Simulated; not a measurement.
## Angle-resolved view of the (100) face of bcc W (8-atom slab)

Aim: the bands that angle-resolved photoemission would see on the (100) face of bcc W (8-atom slab), and the vacuum level. Spin–orbit coupling is left out of the bands unless a step names it.

What experiments report for this system:
- Band energy, fourth peak, energy below Fermi level (Ref. 1): 1.5 eV (field emission energy spectroscopy; clean tungsten facet, earlier experiment; seen only in Ref. 1; low-energy tail dominates there in Ref. 2; literature value, positive below Fermi level). Quoted in “Surface States and Resonances in Field Emission from Low Index Facets of Clean Tungsten”, 2001, arxiv:cond-mat/0105500.

Calculated with an electronic-structure code; DFT, PBEsol, plane-wave PAW, default files, scalar-relativistic.

### 1. Starting point

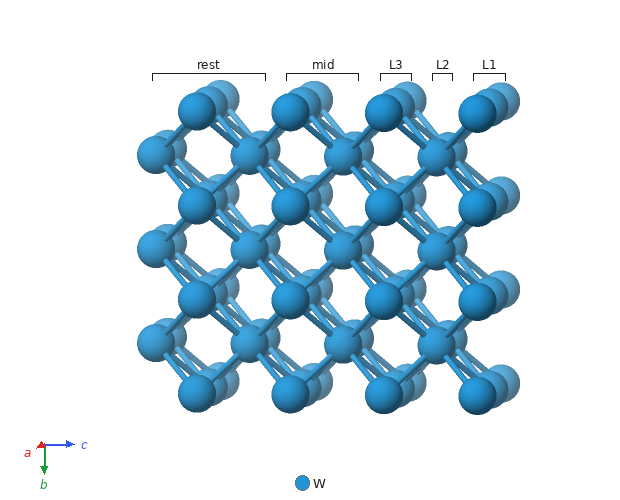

Start, viewed from the side, with the c axis across the page; tungsten blue. 2×3×1 cells are drawn. Some periodic images of atoms are drawn too.

The cell holds 8 atoms: 8 W. Cell: a = 3.165 Å, b = 3.165 Å, c = 27.076 Å, α = 90.0°, β = 90.0°, γ = 90.0°. It derives from W. How the cell was made: stoichiometric; both faces alike. Regions: L1, 1 atom (1 W); L2, 1 atom (1 W); L3, 1 atom (1 W); mid, 2 atoms (2 W); rest, 3 atoms (3 W). Vacuum lies along c.

### 2. Relaxation

Levels and vacuum steps follow bond lengths, so the atoms are relaxed first. 2 atoms are held to stand for the bulk.

Input file input.yaml:

```yaml
crystal:
  lattice:
    - [3.16469, 0.0, 0.0]
    - [0.0, 3.16469, 0.0]
    - [0.0, 0.0, 27.076415]
  atoms:
    - { symbol: W, position: [1.0, 1.0, 0.70453991] }
    - { symbol: W, position: [0.5, 0.5, 0.646099936] }
    - { symbol: W, position: [1.0, 1.0, 0.587659962] }
    - { symbol: W, position: [0.5, 0.5, 0.529219987] }
    - { symbol: W, position: [1.0, 1.0, 0.470780013] }
    - { symbol: W, position: [0.5, 0.5, 0.412340038] }
    - { symbol: W, position: [1.0, 1.0, 0.353900064] }
    - { symbol: W, position: [0.5, 0.5, 0.29546009] }
kpoints:
  mp_grid: { grid: [10, 10, 1] }
scf:
  occupations: { method: fermi_dirac, width: 0.05 }
  n_extra_bands: 8
hamiltonian:
  xc: pbesol
  pseudopotentials: { kind: paw }
output:
  forces: true
  write_potential: true
  volumetric_format: []
relax:
  f_tol: 0.03
  max_steps: 45
  constraints: [{ sites: [3, 4] }]
```

Launch:

```bash
$ dft run input.yaml --threads 4 --pin off --max-ram 8192MiB --backend cpu --events-out ev --progress --plain --runs-dir out
```

Numbers of over 12 decimals in the logs are rounded to 6 here.

What it wrote:

```text
scf.n_extra_bands = 8 over 56 filled bands (N_el = 112.0): the run solves 64 bands
Engine: dft, x86_64-unknown-linux-gnu
Pseudopotentials: kind: paw
Pseudopotential: W, paw, valence charge 14, recommended cutoff 420 eV (normal), W.paw
Functional definition: PBEsol
  exchange = pbesol_x
  correlation = pbesol_c
Crystal: 8 atoms, lattice volume = 271.177 Å³
Basis set: ecut = 420 eV, 5355 PW (Γ), exchange–correlation on 48×48×384 points (8 copies of the dense FFT grid, shifted against one another)
Bands: 64, of which v1, the nominal top of the filled ones, is band 56 counted from 1 (55 counted from 0)
Symmetry: 16 space group operations
Space group: P4/nmm (ITA 129), of the structure as read, at distance tolerance 6.5e-5 Å
k-points: 21 of 100
Non-local potential: W, projectors of the file, l = 0: 3, l = 1: 2, l = 2: 2, l = 3: 1
PAW form: soft (Blöchl's): semilocal exchange-correlation on the pseudo side does not see the compensation charge
PAW frozen core: W, regenerated for the run's functional, and the local potential with it (the file was generated under x = pbe(κ = 0.804, μ = 0.219515), c = pbe(β = 0.066725))
PAW one-centre angular grid: W, 590 points (default); XC on 64 Gauss nodes
Initial density: superposition of atomic densities (neutral atoms: chi_scale 0, normalization atom), corrected by the library's trained network
Initial wavefunctions: pseudopotential atomic-orbital guess
Functional: x = pbesol(κ = 0.804, μ = 0.123457), c = pbesol(β = 0.046)
SCF iter   1: F=—  HF=-82046.700551 eV  |F-HF|=—  |Δ(HF+E_count)|=         —  Δρ=5.63e-3  dr2=1.80e-1  ethr=1.77e-3  ⟨swp⟩=8.9  Hψ=6393  notcnv=0
preconditioner: auto → LDOS  [metal: Δε(μ)=0.002 eV  Ē_g=4.231 eV  σ=0.050 eV  W_gap=0.01  n_scr=64 (ndim 8)  ℏωp=15.6 eV  f_vac=0.459  D(μ)=8.47/eV (n_scr^D=64)  β→1.0]
SCF iter   2: F=—  HF=-82046.680958 eV  |F-HF|=—  |Δ(HF+E_count)|=   1.96e-2  Δρ=3.12e-3  dr2=6.86e-2  ethr=1.61e-4  ⟨swp⟩=3.7  Hψ=2453  notcnv=0  defer=8
SCF iter   3: F=—  HF=-82046.676830 eV  |F-HF|=—  |Δ(HF+E_count)|=   4.13e-3  Δρ=1.15e-3  dr2=9.75e-3  ethr=6.12e-5  ⟨swp⟩=2.1  Hψ=1993  notcnv=0  defer=8
SCF iter   4: F=—  HF=-82046.677039 eV  |F-HF|=—  |Δ(HF+E_count)|=   2.08e-4  Δρ=3.99e-4  dr2=6.22e-4  ethr=8.70e-6  ⟨swp⟩=2.5  Hψ=1863  notcnv=0  defer=8
SCF iter   5: F=—  HF=-82046.677155 eV  |F-HF|=—  |Δ(HF+E_count)|=   1.17e-4  Δρ=1.53e-4  dr2=6.92e-5  ethr=5.55e-7  ⟨swp⟩=2.9  Hψ=2232  notcnv=0  defer=8
SCF iter   6: F=-82046.677197 eV  HF=-82046.677187 eV  |F-HF|=1.06e-5  |Δ(HF+E_count)|=   3.12e-5  Δρ=4.77e-5  dr2=4.22e-6  ethr=2.01e-8  ⟨swp⟩=15.6  Hψ=15402  notcnv=0
SCF 1 converged in 6 iterations: F = -82046.677197 eV  dr2 = 4.22e-6
  greatest PAW one-centre occupation: 1.000 electrons in one spin orbital (limit 2), on the W atom at site 6 (counted from 0), in its partial waves of l = 0
relax step   1: F+E_penalty+E_count = -82046.67719725 eV  Δ(F+E_penalty+E_count) = +0.000e0 eV  max|allowed force component| = 1.948e0 eV/Å  Δτ_max = 0.0000 Å  (6 SCF iters, dr2 threshold 2.25e-5 eV, accepted)
Initial density: handed on by an earlier stage of this run
Initial wavefunctions: those handed on with the density
iter 1 solved again at ethr=1.38e-3 eV; its pass at ethr=3.10e-3 eV (dr2=1.55e0 eV) is discarded
SCF iter   1: F=—  HF=-82047.051623 eV  |F-HF|=—  |Δ(HF+E_count)|=         —  Δρ=1.43e-2  dr2=1.62e0  ethr=1.38e-3  ⟨swp⟩=1.5  Hψ=5563  notcnv=0  defer=5
preconditioner: auto → LDOS  [metal: Δε(μ)=0.005 eV  Ē_g=4.443 eV  σ=0.050 eV  W_gap=0.02  n_scr=64 (ndim 8)  ℏωp=15.6 eV  f_vac=0.475  D(μ)=5.69/eV (n_scr^D=16)  β→1.0]
SCF iter   2: F=—  HF=-82047.022193 eV  |F-HF|=—  |Δ(HF+E_count)|=   2.94e-2  Δρ=9.95e-3  dr2=1.10e0  ethr=1.38e-3  ⟨swp⟩=4.1  Hψ=2753  notcnv=0  defer=16
SCF iter   3: F=—  HF=-82046.891346 eV  |F-HF|=—  |Δ(HF+E_count)|=   1.31e-1  Δρ=2.04e-3  dr2=3.69e-2  ethr=9.80e-4  ⟨swp⟩=3.1  Hψ=2246  notcnv=0  defer=20
SCF iter   4: F=—  HF=-82046.886444 eV  |F-HF|=—  |Δ(HF+E_count)|=   4.90e-3  Δρ=5.60e-4  dr2=2.09e-3  ethr=3.30e-5  ⟨swp⟩=2.9  Hψ=2288  notcnv=0  defer=20
SCF iter   5: F=—  HF=-82046.886320 eV  |F-HF|=—  |Δ(HF+E_count)|=   1.24e-4  Δρ=1.72e-4  dr2=9.47e-5  ethr=1.87e-6  ⟨swp⟩=2.9  Hψ=2244  notcnv=0  defer=20
SCF iter   6: F=-82046.886379 eV  HF=-82046.886371 eV  |F-HF|=8.50e-6  |Δ(HF+E_count)|=   5.09e-5  Δρ=5.13e-5  dr2=6.18e-6  ethr=8.46e-8  ⟨swp⟩=16.1  Hψ=15703  notcnv=0
SCF 2 converged in 6 iterations: F = -82046.886379 eV  dr2 = 6.18e-6
  greatest PAW one-centre occupation: 1.000 electrons in one spin orbital (limit 2), on the W atom at site 5 (counted from 0), in its partial waves of l = 0
relax step   2: F+E_penalty+E_count = -82046.88637924 eV  Δ(F+E_penalty+E_count) = -2.092e-1 eV  max|allowed force component| = 1.773e0 eV/Å  Δτ_max = 0.1990 Å  (6 SCF iters, dr2 threshold 1.00e-4 eV, accepted)
SCF iter   1: F=—  HF=-82047.337835 eV  |F-HF|=—  |Δ(HF+E_count)|=         —  Δρ=1.86e-2  dr2=9.42e0  ethr=3.10e-3  ⟨swp⟩=6.5  Hψ=3713  notcnv=0  defer=3
preconditioner: auto → LDOS  [metal: Δε(μ)=0.013 eV  Ē_g=4.521 eV  σ=0.050 eV  W_gap=0.06  n_scr=64 (ndim 8)  ℏωp=15.6 eV  f_vac=0.483  D(μ)=8.66/eV (n_scr^D=64)  β→1.0]
SCF iter   2: F=—  HF=-82047.075384 eV  |F-HF|=—  |Δ(HF+E_count)|=   2.62e-1  Δρ=4.52e-3  dr2=3.99e-1  ethr=3.10e-3  ⟨swp⟩=1.7  Hψ=1636  notcnv=0  defer=7
SCF iter   3: F=—  HF=-82047.071674 eV  |F-HF|=—  |Δ(HF+E_count)|=   3.71e-3  Δρ=3.28e-3  dr2=1.58e-1  ethr=3.56e-4  ⟨swp⟩=3.7  Hψ=2659  notcnv=0  defer=9
SCF iter   4: F=—  HF=-82047.051703 eV  |F-HF|=—  |Δ(HF+E_count)|=   2.00e-2  Δρ=6.38e-4  dr2=3.98e-3  ethr=1.41e-4  ⟨swp⟩=2.5  Hψ=2262  notcnv=0  defer=9
SCF iter   5: F=—  HF=-82047.052204 eV  |F-HF|=—  |Δ(HF+E_count)|=   5.01e-4  Δρ=2.64e-4  dr2=4.13e-4  ethr=3.56e-6  ⟨swp⟩=2.7  Hψ=2214  notcnv=0  defer=9
SCF iter   6: F=-82047.052148 eV  HF=-82047.052154 eV  |F-HF|=5.92e-6  |Δ(HF+E_count)|=   5.01e-5  Δρ=6.86e-5  dr2=3.15e-5  ethr=8.93e-8  ⟨swp⟩=14.1  Hψ=14978  notcnv=0
SCF 3 converged in 6 iterations: F = -82047.052148 eV  dr2 = 3.15e-5
relax step   3: F+E_penalty+E_count = -82047.05214828 eV  Δ(F+E_penalty+E_count) = -1.658e-1 eV  max|allowed force component| = 4.513e-1 eV/Å  Δτ_max = 0.1780 Å  (6 SCF iters, dr2 threshold 1.00e-4 eV, accepted)
[...]
relax step   4: F+E_penalty+E_count = -82047.10323381 eV  Δ(F+E_penalty+E_count) = -5.109e-2 eV  max|allowed force component| = 7.800e-2 eV/Å  Δτ_max = 0.0917 Å  (7 SCF iters, dr2 threshold 1.32e-5 eV, accepted)
SCF iter   1: F=—  HF=-82047.104112 eV  |F-HF|=—  |Δ(HF+E_count)|=         —  Δρ=9.02e-4  dr2=1.43e-2  ethr=1.98e-4  ⟨swp⟩=2.3  Hψ=1985  notcnv=0  defer=9
preconditioner: auto → LDOS  [metal: Δε(μ)=0.058 eV  Ē_g=4.392 eV  σ=0.050 eV  W_gap=0.27  n_scr=64 (ndim 8)  ℏωp=15.6 eV  f_vac=0.474  D(μ)=7.24/eV (n_scr^D=54)  β→1.0]
SCF iter   2: F=—  HF=-82047.103812 eV  |F-HF|=—  |Δ(HF+E_count)|=   3.01e-4  Δρ=4.91e-4  dr2=2.78e-3  ethr=1.28e-5  ⟨swp⟩=2.0  Hψ=1819  notcnv=0  defer=9
SCF iter   3: F=—  HF=-82047.103613 eV  |F-HF|=—  |Δ(HF+E_count)|=   1.99e-4  Δρ=2.54e-4  dr2=8.53e-4  ethr=2.48e-6  ⟨swp⟩=2.6  Hψ=1887  notcnv=0  defer=9
SCF iter   4: F=—  HF=-82047.103543 eV  |F-HF|=—  |Δ(HF+E_count)|=   6.98e-5  Δρ=4.54e-5  dr2=3.02e-5  ethr=7.61e-7  ⟨swp⟩=2.0  Hψ=1806  notcnv=0  defer=9
SCF iter   5: F=—  HF=-82047.103914 eV  |F-HF|=—  |Δ(HF+E_count)|=   3.71e-4  Δρ=2.59e-5  dr2=7.16e-6  ethr=2.70e-8  ⟨swp⟩=2.2  Hψ=1915  notcnv=0  defer=9
SCF iter   6: F=—  HF=-82047.103914 eV  |F-HF|=—  |Δ(HF+E_count)|=   1.95e-7  Δρ=5.62e-6  dr2=2.06e-7  ethr=6.39e-9  ⟨swp⟩=2.0  Hψ=1856  notcnv=0  defer=9
SCF iter   7: F=-82047.103914 eV  HF=-82047.103914 eV  |F-HF|=3.81e-8  |Δ(HF+E_count)|=   1.11e-7  Δρ=2.09e-6  dr2=2.21e-8  ethr=8.93e-11  ⟨swp⟩=13.1  Hψ=11509  notcnv=0
SCF 5 converged in 7 iterations: F = -82047.103914 eV  dr2 = 2.21e-8
relax step   5: F+E_penalty+E_count = -82047.10391434 eV  Δ(F+E_penalty+E_count) = -6.805e-4 eV  max|allowed force component| = 7.473e-3 eV/Å  Δτ_max = 0.0106 Å  (7 SCF iters, accepted)
NSCF: frozen V_eff on 21 k-points
the band table was solved once a step of the walk had ended and its energy, with any forces and stress, was formed, with the checks that follow a solve (6554 applications of the Hamiltonian). They found nothing against the state; the energy, forces and stress were not computed again (output.eigenvalues in the input reference)
WARN: The output density's exchange-correlation potential varies sharply where the density is thin. Do not read a vacuum level from v_tot or v_xc, or from such a field of the output density. On a cell that repeats whose density bears no net charge and no dipole along the vacuum's axis use v_es (v_loc + v_h of the components); under efield.dipole_correction with no amplitude use v_es + v_field, which holds any externa [...]
SCF converged after 7 iterations
Free energy (F): -82047.103914 eV
Harris-Foulkes:  -82047.103914 eV  (|F-HF|=3.81e-8)
Internal energy: -82047.044638 eV  (E = F + TS)
E sigma→0 (E₀):  -82047.074276 eV
Entropy (-TS):   -0.059277 eV (-7.410 meV/atom)
Fermi energy:    8.245700 eV
--- Per-component energies (eV) ---
  E_band       = -2226.448010
  E_kinetic    = 3598.398761
  E_local      = -156051.146059  (includes V_loc(G=0)·N_el)
  E_nonlocal   = 31.589360
  E_hartree    = 76557.739705
  E_xc         = -2116.657614
  E_vxc        = -1902.515522  (∫ρ·V_xc dr)
  E_paw        = -67489.830468  (= ΣΔE_a)
  E_vpaw       = -1018.276456  (= ΣTr[D̂ρ^β])
  E_aug_tail   = -0.000478  (compensation charges beyond the density's cutoff)
  E_ewald      = 63421.087817
  E_core_change = 1.774337  (= ΣΔE_core)
  E_smearing   = -0.059277  (= −TS)
  E_closure    = -0.000000  (closes the sum)
  Σ components = -82047.103914   (vs F -82047.103914, Δ=0.00e0)
--- Forces (eV/Å), atoms counted from 1 ---
  atom   1  W      0.00000000     0.00000000     0.00672414
  atom   2  W      0.00000000     0.00000000    -0.00747329
  atom   3  W      0.00000000     0.00000000     0.00035933
  atom   4  W      0.00000000     0.00000000     0.00655844
  atom   5  W      0.00000000     0.00000000    -0.00655844
  atom   6  W      0.00000000     0.00000000    -0.00035933
  atom   7  W      0.00000000     0.00000000     0.00747329
  atom   8  W      0.00000000     0.00000000    -0.00672414
  max |Σ_I F_I| component: 6.06e-28 eV/Å
--- Band table (eV; the first three rows and the last of 21) ---
  k-point 0: bands = [... 52 lower, 7.5133, 7.9543, 7.9543, 8.0361, 8.0490, 8.0926, 8.2925, 8.5582, ... 4 higher]
  k-point 1: bands = [... 52 lower, 7.7052, 7.7740, 7.7993, 8.0490, 8.3687, 8.3769, 8.5129, 8.7123, ... 4 higher]
  k-point 2: bands = [... 52 lower, 7.5403, 7.6094, 7.6424, 8.3991, 8.4634, 8.7869, 8.9778, 9.1211, ... 4 higher]
  k-point 20: bands = [... 52 lower, 8.1871, 8.1871, 10.1188, 10.1188, 10.2853, 10.2853, 10.4542, 10.4542, ... 4 higher]
--- Relaxed structure (5 steps of the walk, 5 accepted, 0 SCFs on fresh bases) ---
  F+E_penalty+E_count = -82047.10391434 eV   max|allowed force component| = 7.473e-3 eV/Å
  atoms:
    - { symbol: W, position: [1.0, 1.0, 0.697130] }
    - { symbol: W, position: [0.5, 0.5, 0.646029] }
    - { symbol: W, position: [1.0, 1.0, 0.586417] }
    - { symbol: W, position: [0.5, 0.5, 0.529219987] }
    - { symbol: W, position: [1.0, 1.0, 0.470780013] }
    - { symbol: W, position: [0.5, 0.5, 0.413583] }
    - { symbol: W, position: [1.0, 1.0, 0.353971] }
    - { symbol: W, position: [0.5, 0.5, 0.302870] }
```

The job ended after 25 s (4 threads of Intel Xeon at 2.80GHz (Skylake/Cascade Lake), shared host; peak memory 0.87 GiB).

Relaxation path:

```
step  energy less that of the first step (eV)  largest force component (eV/Å)
   1                                   0.0000                          1.9482
   2                                  -0.2092                          1.7729
   3                                  -0.3750                          0.4513
   4                                  -0.4260                          0.0780
   5                                  -0.4267                          0.0075
```

Forces are held to the 16 operations that the run works with; a distortion that breaks them can't arise in this run.

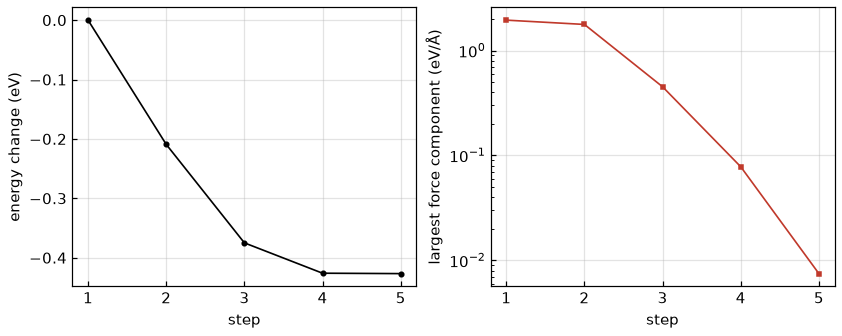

Energy and largest force along the relaxation.

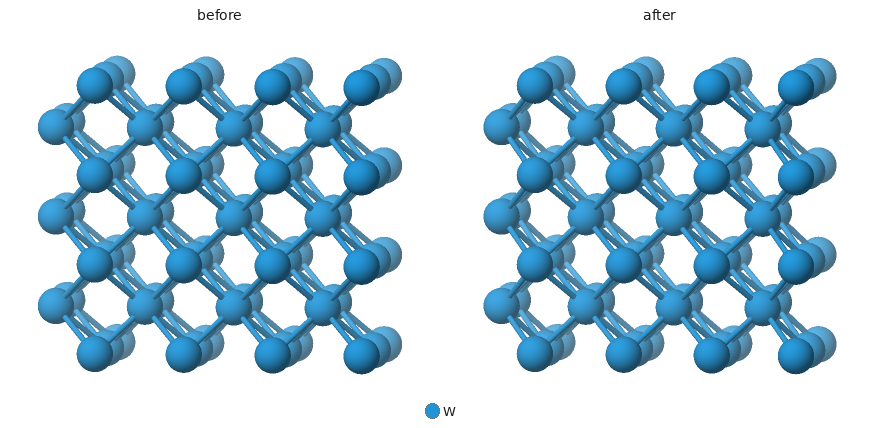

The structure before and after the relaxation, drawn at the same scale.

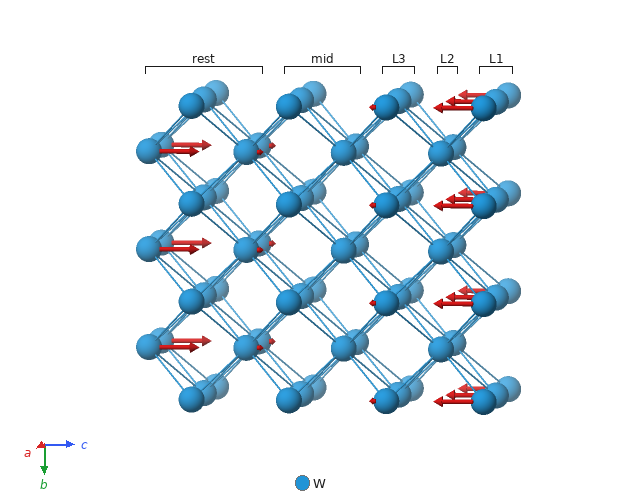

Displacements in the relaxation, exaggerated; the longest in the cell stands for 0.20 Å. 2×3×1 cells are drawn. Some periodic images of atoms are drawn too.

The atoms that moved most (Å):

```csv
atom,dx,dy,dz,length
W1,0.000,0.000,-0.201,0.201
W8,0.000,0.000,0.201,0.201
W6,0.000,0.000,0.034,0.034
W3,0.000,0.000,-0.034,0.034
```

Numbers from this step:

- free energy: -82047.1039 eV
- energy at zero smearing: -82047.0743 eV
- smearing term TS: 0.05928 eV
- Fermi energy: 8.246 eV
- symmetry operations: 16
- work function, upper face: 4.200 eV
- work function, lower face: 4.200 eV

The relaxation ends 53 meV an atom lower, with a largest force component of 0.0075 eV/Å on the free atoms.

[end of part 1 of 3]

[Logs are printed without paths, hosts, clocks, repeated set-up lines and the standing remarks that a program may print on its own settings, such as how far it seeks lower states.]

[Hosts, paths, dates, database ids (printed as entryN), source tags and the programs' standing remarks are cut or masked in the printed files.]

[Maps of the electrostatic potential energy from the program leave out the sawtooth potential of an applied field or a dipole correction, so their vacuum need not be flat; work functions include it.]
